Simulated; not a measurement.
# Run report: B4O5, geometry relaxation

B4O5, computed with RKS PBE-D4/def2-SVP.

The geometry: GFN1-xTB start. Figures and captions count atoms from 1; the log counts them from 0 in places.

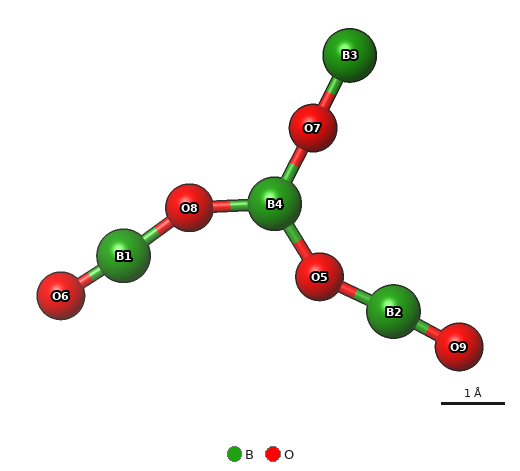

Figure 1. The input geometry (ball-and-stick view, seen on its broad side; atoms are numbered from 1 in the order of the input). Bond lengths as drawn: B–O 1.19 to 1.37 Å.

Results in brief

```tsv
quantity	value
outcome	converged
total energy	−12923.1587 eV
mean-field energy	−12922.9146 eV
dispersion energy	−0.2441 eV
HOMO	−6.31 eV
LUMO	−3.05 eV
largest force (length of the vector) at the end	0.007 eV/Å
dipole moment	1.28 D
hardware	4 threads of Arm Neoverse V1, 23 GiB of memory available, shared host
wall time	6.5 s (CPU time 22 s)
peak memory	0.16 GiB
```

The input
```yaml
crystal:
  periodic: [false, false, false]
  atoms:
    - {symbol: B, position_ang: [-1.742250, 0.549910, -1.665430]}
    - {symbol: B, position_ang: [1.468800, -1.703860, 0.353470]}
    - {symbol: B, position_ang: [0.643630, 1.856530, 2.341590]}
    - {symbol: B, position_ang: [-0.054840, 0.359520, 0.251090]}
    - {symbol: O, position_ang: [0.557600, -0.839930, -0.010010]}
    - {symbol: O, position_ang: [-2.416810, 0.393710, -2.636600]}
    - {symbol: O, position_ang: [0.300010, 1.120500, 1.322200]}
    - {symbol: O, position_ang: [-1.040810, 0.792080, -0.588300]}
    - {symbol: O, position_ang: [2.284670, -2.528450, 0.632000]}
basis:
  gaussian: {orbitals: def2-SVP}
hamiltonian: {xc: pbe, dispersion: d4}
scf: {lower_state_search: "off"}
output: {orbitals: {seedname: orbitals}}
relax: {f_tol: 0.02, max_steps: 100}
```

Command:
```bash
dft run in.yaml --threads 4 --pin off --events-out ev --progress --plain --max-ram 4787MiB
```

What the program printed
```
Functional definition: PBE
  name "PBE"
  cite "Perdew, Burke & Ernzerhof, Phys. Rev. Lett. 77, 3865 (1996) doi:10.1103/PhysRevLett.77.3865"
  parent pbe
  parameter kappa = 0.804
  parameter beta = 0.06672455060314922
  exchange = pbe_x(kappa = kappa, mu = beta*pi^2/3)
  correlation = pbe_c(beta = beta)
these checks for a lower state are left out or cut short: stability, starts, cluster_reference, orbital_swaps, neighbouring_geometries, increment
1331 factors; their error is unknown
mean field evaluation 1: about -12903.4258 eV, gradient 1.1e2 eV
mean field evaluation 2: about -12792.3266 eV, gradient 2.4e2 eV
mean field evaluation 4: about -12922.3118 eV, gradient 1.7e1 eV
mean field evaluation 8: about -12922.8239 eV, gradient 3.3e-1 eV
mean field evaluation 16: about -12922.7873 eV, gradient 4.2e-4 eV
mean field -12922.78729280 eV, -474.9036736305 hartree, gradient 5.8e-6 eV, S^2 0.000000; 0 other end points of the search recorded, 0 dependent functions left out
the calculation of the forces begins
reference -12922.78733491 eV, -474.9036751782 hartree; 30, 30 occupied and 96, 96 virtual orbitals, 1331 factors
relax step   1: F+E_penalty+E_count = -12923.02580419 eV  Δ(F+E_penalty+E_count) = +0.000e0 eV  max|allowed force component| = 2.078e0 eV/Å  Δτ_max = 0.0000 Å  (19 SCF iters, accepted)
these checks for a lower state are left out or cut short: stability, starts, cluster_reference, orbital_swaps, neighbouring_geometries, increment
1331 factors; their error is unknown
mean field -12922.88081399 eV, -474.9071104708 hartree, gradient 1.3e-6 eV, S^2 0.000000; 0 other end points of the search recorded, 0 dependent functions left out
the calculation of the forces begins
reference -12922.88085606 eV, -474.9071120171 hartree; 30, 30 occupied and 96, 96 virtual orbitals, 1331 factors
relax step   2: F+E_penalty+E_count = -12923.11841519 eV  Δ(F+E_penalty+E_count) = -9.261e-2 eV  max|allowed force component| = 4.351e-1 eV/Å  Δτ_max = 0.0340 Å  (21 SCF iters, accepted)
these checks for a lower state are left out or cut short: stability, starts, cluster_reference, orbital_swaps, neighbouring_geometries, increment
1331 factors; their error is unknown
mean field evaluation 32: about -12922.8899 eV, gradient 5.0e-2 eV
mean field -12922.88986513 eV, -474.9074430943 hartree, gradient 1.1e-6 eV, S^2 0.000000; 0 other end points of the search recorded, 0 dependent functions left out
the calculation of the forces begins
reference -12922.88990716 eV, -474.9074446388 hartree; 30, 30 occupied and 96, 96 virtual orbitals, 1331 factors
relax step   3: F+E_penalty+E_count = -12923.12743569 eV  Δ(F+E_penalty+E_count) = -9.021e-3 eV  max|allowed force component| = 1.910e-1 eV/Å  Δτ_max = 0.0194 Å  (22 SCF iters, accepted)
these checks for a lower state are left out or cut short: stability, starts, cluster_reference, orbital_swaps, neighbouring_geometries, increment
1331 factors; their error is unknown
mean field -12922.90272824 eV, -474.9079158049 hartree, gradient 1.7e-6 eV, S^2 0.000000; 0 other end points of the search recorded, 0 dependent functions left out
the calculation of the forces begins
reference -12922.90276953 eV, -474.9079173222 hartree; 30, 30 occupied and 96, 96 virtual orbitals, 1331 factors
relax step   4: F+E_penalty+E_count = -12923.14326708 eV  Δ(F+E_penalty+E_count) = -1.583e-2 eV  max|allowed force component| = 2.383e-1 eV/Å  Δτ_max = 0.0740 Å  (20 SCF iters, accepted)
these checks for a lower state are left out or cut short: stability, starts, cluster_reference, orbital_swaps, neighbouring_geometries, increment
1331 factors; their error is unknown
mean field -12922.90950755 eV, -474.9081649397 hartree, gradient 1.3e-6 eV, S^2 0.000000; 0 other end points of the search recorded, 0 dependent functions left out
the calculation of the forces begins
reference -12922.90954778 eV, -474.9081664182 hartree; 30, 30 occupied and 96, 96 virtual orbitals, 1331 factors
relax step   5: F+E_penalty+E_count = -12923.15405562 eV  Δ(F+E_penalty+E_count) = -1.079e-2 eV  max|allowed force component| = 3.023e-1 eV/Å  Δτ_max = 0.1322 Å  (26 SCF iters, accepted)
these checks for a lower state are left out or cut short: stability, starts, cluster_reference, orbital_swaps, neighbouring_geometries, increment
1331 factors; their error is unknown
mean field -12922.91444238 eV, -474.9083462915 hartree, gradient 1.2e-6 eV, S^2 0.000000; 0 other end points of the search recorded, 0 dependent functions left out
the calculation of the forces begins
reference -12922.91448261 eV, -474.9083477698 hartree; 30, 30 occupied and 96, 96 virtual orbitals, 1331 factors
relax step   6: F+E_penalty+E_count = -12923.15859401 eV  Δ(F+E_penalty+E_count) = -4.538e-3 eV  max|allowed force component| = 3.611e-2 eV/Å  Δτ_max = 0.0199 Å  (21 SCF iters, accepted)
these checks for a lower state are left out or cut short: stability, starts, cluster_reference, orbital_swaps, neighbouring_geometries, increment
1331 factors; their error is unknown
mean field evaluation 64: about -12922.9146 eV, gradient 2.8e-6 eV
mean field -12922.91456599 eV, -474.9083508339 hartree, gradient 2.8e-6 eV, S^2 0.000000; 0 other end points of the search recorded, 0 dependent functions left out
the calculation of the forces begins
reference -12922.91460622 eV, -474.9083523126 hartree; 30, 30 occupied and 96, 96 virtual orbitals, 1331 factors
relax step   7: F+E_penalty+E_count = -12923.15862684 eV  Δ(F+E_penalty+E_count) = -3.282e-5 eV  max|allowed force component| = 5.428e-3 eV/Å  Δτ_max = 0.0033 Å  (14 SCF iters, accepted)
```

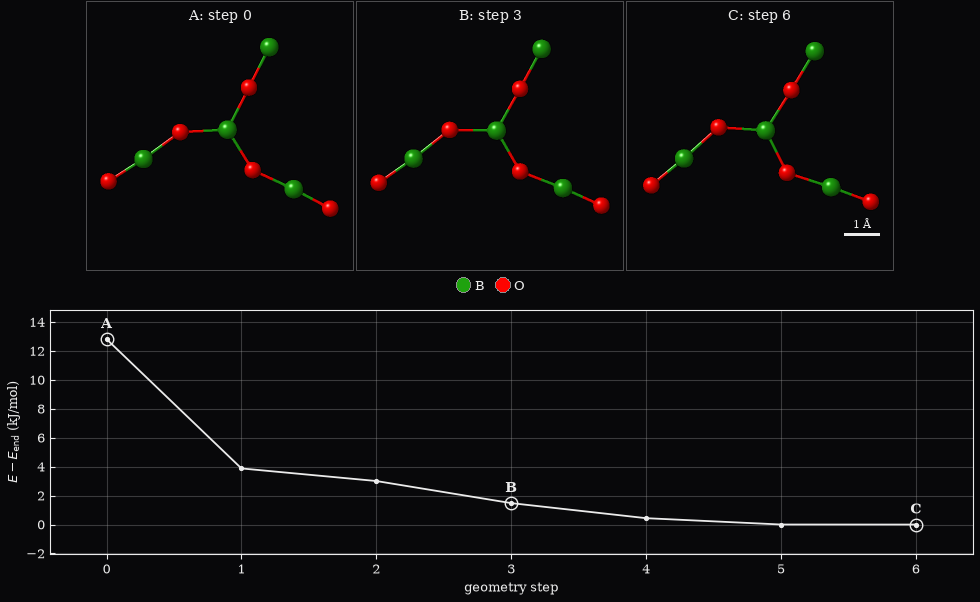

Figure 2. Frames of the relaxation (ball-and-stick view, seen on its broad side) above the curves, on which the letters mark them (the first geometry is step 0 here and step 1 in the log).

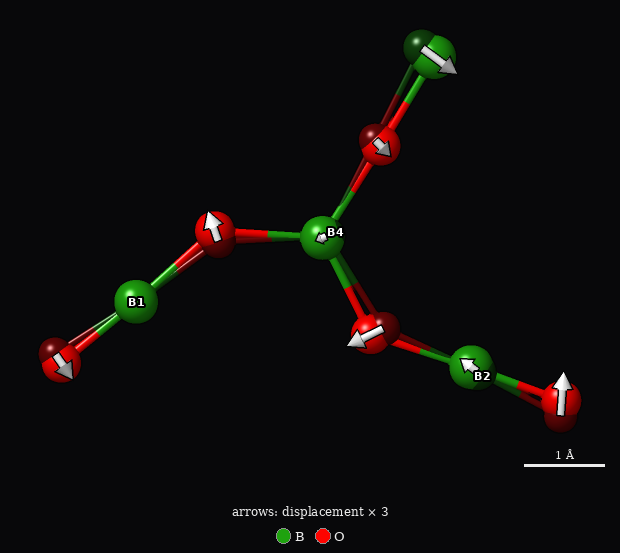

Figure 3. Start (faint) and end (solid) with the displacements as white arrows, magnified 3 times (ball-and-stick view, seen on its broad side). The two geometries are laid on each other by the best rigid fit. The largest moves after the best rigid fit, 0.20 Å, are those of B3 and O9. By element the largest moves are O 0.20 Å, B 0.20 Å. Distances before and after: B1–O8 1.308 → 1.335 Å, B1–O6 1.193 → 1.219 Å, B4–O7 1.361 → 1.375 Å, B3–O7 1.303 → 1.308 Å. Among the angles that change: B2–O5–B4 146.7° → 134.5°. Over 6 geometry steps the energy falls by 12.8 kJ/mol. The largest force component goes from 2.1 to 0.0054 eV/Å. (Atoms are counted from 1 in the order of the input.)

```
Total energy: -12923.15866707 eV, -474.9173213833 hartree
Atom 0 at    -1.732142     0.555668    -1.645093 Å, force    -0.001238    -0.000314    -0.001989 eV/Å
Atom 1 at     1.409268    -1.628676     0.341088 Å, force     0.001991    -0.002970    -0.000198 eV/Å
Atom 2 at     0.761255     1.701311     2.371230 Å, force    -0.000710     0.000431     0.000154 eV/Å
Atom 3 at    -0.084683     0.363144     0.204309 Å, force    -0.001024    -0.003638    -0.004653 eV/Å
Atom 4 at     0.453512    -0.840973    -0.159685 Å, force    -0.000890     0.005428     0.004201 eV/Å
Atom 5 at    -2.357072     0.268546    -2.651449 Å, force     0.001213    -0.000142     0.001243 eV/Å
Atom 6 at     0.358876     1.036785     1.318297 Å, force     0.001451    -0.001783    -0.000945 eV/Å
Atom 7 at    -1.081597     0.923657    -0.538838 Å, force     0.001548     0.000558     0.003051 eV/Å
Atom 8 at     2.272585    -2.379451     0.760152 Å, force    -0.002340     0.002429    -0.000864 eV/Å
Dipole moment:    -0.194225     0.107074    -0.146401 e Å
Checks for a lower state left out: stability, starts, cluster_reference, orbital_swaps, neighbouring_geometries, increment
```

Trajectory as extended XYZ (Å, eV, eV/Å), 7 frames, from step=1 to step=7
```
9
Properties=species:S:1:pos:R:3:forces:R:3 step=1 energy=-12923.02580
B    -1.7423    0.5499   -1.6654    0.8918   0.1455   1.2334
B     1.4688   -1.7039    0.3535   -0.9223   1.0138  -0.2519
B     0.6436    1.8565    2.3416    0.0692   0.1549   0.2152
B    -0.0548    0.3595    0.2511   -0.1305  -0.6911  -0.7496
O     0.5576   -0.8399   -0.0100   -0.9446   1.0058  -0.2851
O    -2.4168    0.3937   -2.6366   -1.4159  -0.3761  -2.0776
O     0.3000    1.1205    1.3222    0.0214   0.1338   0.1402
O    -1.0408    0.7921   -0.5883    0.7117   0.3293   1.1621
O     2.2847   -2.5284    0.6320    1.7192  -1.7159   0.6134
9
Properties=species:S:1:pos:R:3:forces:R:3 step=2 energy=-12923.11842
B    -1.7514    0.5583   -1.6686    0.0147  -0.0416  -0.0179
B     1.4747   -1.7058    0.3588    0.0633   0.0022   0.0698
B     0.6487    1.8518    2.3479    0.0191   0.0467   0.0653
B    -0.0552    0.3580    0.2440   -0.0330  -0.4143  -0.3574
O     0.5530   -0.8376   -0.0172   -0.3352   0.3099  -0.1537
O    -2.4397    0.3967   -2.6585   -0.1533  -0.0714  -0.2484
O     0.3030    1.1182    1.3232    0.0317   0.1110   0.1186
O    -1.0411    0.8018   -0.5825    0.1956   0.2407   0.4351
O     2.3081   -2.5415    0.6528    0.1972  -0.1833   0.0886
9
Properties=species:S:1:pos:R:3:forces:R:3 step=3 energy=-12923.12744
B    -1.7560    0.5640   -1.6701   -0.0449  -0.0607  -0.1048
B     1.4765   -1.7041    0.3617    0.1084  -0.0478   0.0865
B     0.6573    1.8434    2.3486   -0.0072  -0.0092  -0.0122
B    -0.0597    0.3520    0.2388    0.0497  -0.1910  -0.1334
O     0.5469   -0.8399   -0.0267   -0.0963  -0.0023  -0.1100
O    -2.4439    0.3970   -2.6646    0.0596  -0.0109   0.0654
O     0.3060    1.1120    1.3223    0.0200   0.0628   0.0828
O    -1.0439    0.8100   -0.5787   -0.0247   0.1850   0.1362
O     2.3167   -2.5344    0.6687   -0.0644   0.0740  -0.0105
9
Properties=species:S:1:pos:R:3:forces:R:3 step=4 energy=-12923.14327
B    -1.7428    0.5597   -1.6566   -0.1562  -0.0557  -0.2383
B     1.4505   -1.6695    0.3583    0.1992  -0.1801   0.0882
B     0.6936    1.7893    2.3516    0.0024   0.0063   0.0113
B    -0.0692    0.3491    0.2207    0.0896   0.0578   0.1391
O     0.5108   -0.8430   -0.0789   -0.1383  -0.0423  -0.1982
O    -2.4120    0.3561   -2.6559    0.0340  -0.0253   0.0212
O     0.3252    1.0797    1.3171    0.0299   0.0107   0.0484
O    -1.0558    0.8507   -0.5615   -0.0685   0.2104   0.1014
O     2.2998   -2.4722    0.7051    0.0078   0.0183   0.0270
9
Properties=species:S:1:pos:R:3:forces:R:3 step=5 energy=-12923.15406
B    -1.7317    0.5542   -1.6438   -0.1572   0.0142  -0.1854
B     1.4074   -1.6155    0.3499    0.1572  -0.2165   0.0085
B     0.7702    1.6840    2.3723   -0.0066  -0.0091  -0.0157
B    -0.0848    0.3590    0.1913    0.0089   0.2284   0.3023
O     0.4458   -0.8450   -0.1762    0.1209  -0.0814   0.0494
O    -2.3603    0.2678   -2.6523    0.1720   0.0487   0.2532
O     0.3658    1.0253    1.3166   -0.0550  -0.1126  -0.1968
O    -1.0858    0.9348   -0.5353    0.0041  -0.1121  -0.1189
O     2.2734   -2.3647    0.7774   -0.2444   0.2406  -0.0965
9
Properties=species:S:1:pos:R:3:forces:R:3 step=6 energy=-12923.15859
B    -1.7322    0.5555   -1.6452    0.0087   0.0058   0.0154
B     1.4087   -1.6273    0.3415   -0.0166   0.0087  -0.0129
B     0.7631    1.6986    2.3716   -0.0068  -0.0092  -0.0154
B    -0.0849    0.3636    0.2039   -0.0094  -0.0236  -0.0293
O     0.4525   -0.8409   -0.1615    0.0086   0.0039   0.0138
O    -2.3566    0.2673   -2.6514   -0.0013  -0.0012  -0.0030
O     0.3593    1.0354    1.3178    0.0152   0.0233   0.0361
O    -1.0820    0.9250   -0.5386   -0.0029  -0.0055  -0.0083
O     2.2720   -2.3772    0.7619    0.0047  -0.0022   0.0035
9
Properties=species:S:1:pos:R:3:forces:R:3 step=7 energy=-12923.15863
B    -1.7321    0.5557   -1.6451   -0.0012  -0.0003  -0.0020
B     1.4093   -1.6287    0.3411    0.0020  -0.0030  -0.0002
B     0.7613    1.7013    2.3712   -0.0007   0.0004   0.0002
B    -0.0847    0.3631    0.2043   -0.0010  -0.0036  -0.0047
O     0.4535   -0.8410   -0.1597   -0.0009   0.0054   0.0042
O    -2.3571    0.2685   -2.6514    0.0012  -0.0001   0.0012
O     0.3589    1.0368    1.3183    0.0015  -0.0018  -0.0009
O    -1.0816    0.9237   -0.5388    0.0015   0.0006   0.0031
O     2.2726   -2.3795    0.7602   -0.0023   0.0024  -0.0009
```

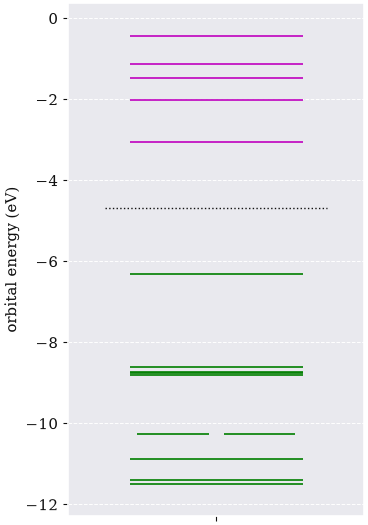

Figure 4. Orbital energies near the frontier; the dotted line parts filled from empty levels, and levels within 0.02 eV of each other stand side by side. Highest filled −6.31 eV, lowest empty −3.05 eV, 3.26 eV apart.

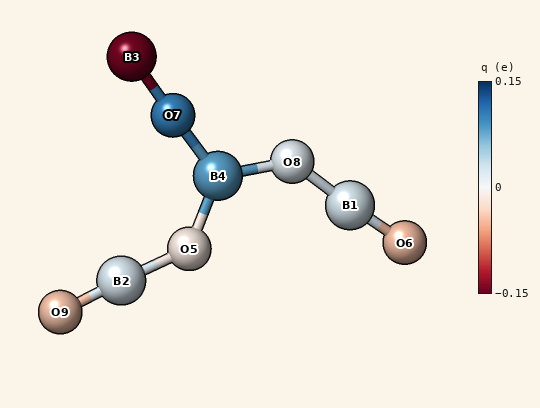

Figure 5. Mulliken charges, as the colour of each atom (ball-and-stick view, seen at a tilt; atoms are numbered from 1 in the order of the input; Mulliken charges depend strongly on the basis). By element: B −0.14 to +0.08 and O −0.04 to +0.10 e.
